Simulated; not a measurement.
# Relaxation around F on the O site in SrO

F on the O site in SrO, a crystal with space group Fm3̄m: charge state −1, in a supercell of 54 atoms whose total spin moment was set to 2 μB. The atoms were relaxed with r²SCAN.

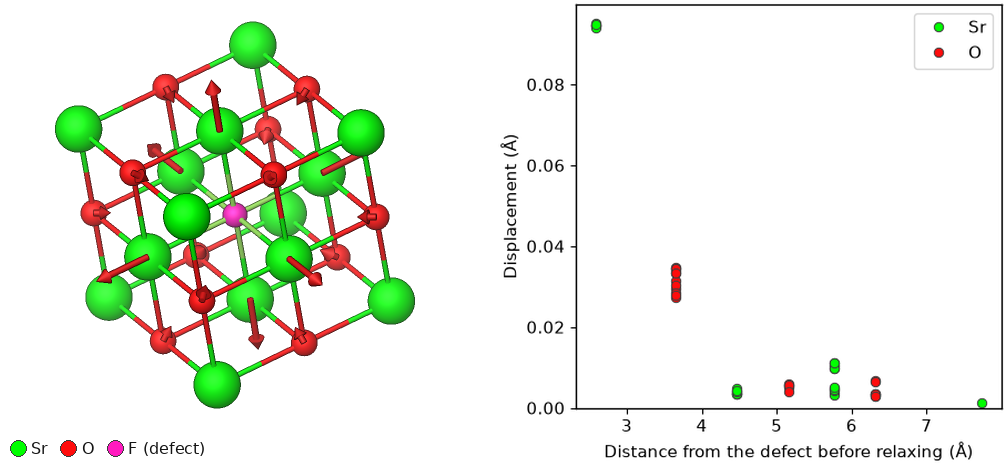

Left: the surroundings of the defect before relaxing, with arrows 16 times as long as the displacements. Right: how far each other atom moves.

The nearest neighbours of the F atom are six Sr. Their distance from it grows from 2.58 to 2.67 Å on average. The largest displacement of another atom is 0.10 Å; beyond 5.5 Å, half the shortest distance between a defect and its periodic image, no atom moves by more than 0.02 Å.

Cost of the run (relaxation of atoms, r2SCAN, spin-polarised, Sr27O26F, 54 atoms, charge -1, k-mesh 1×1×1, cutoff 500 eV): 4.2 min of wall time on 4 threads of Arm Neoverse V2, shared host.
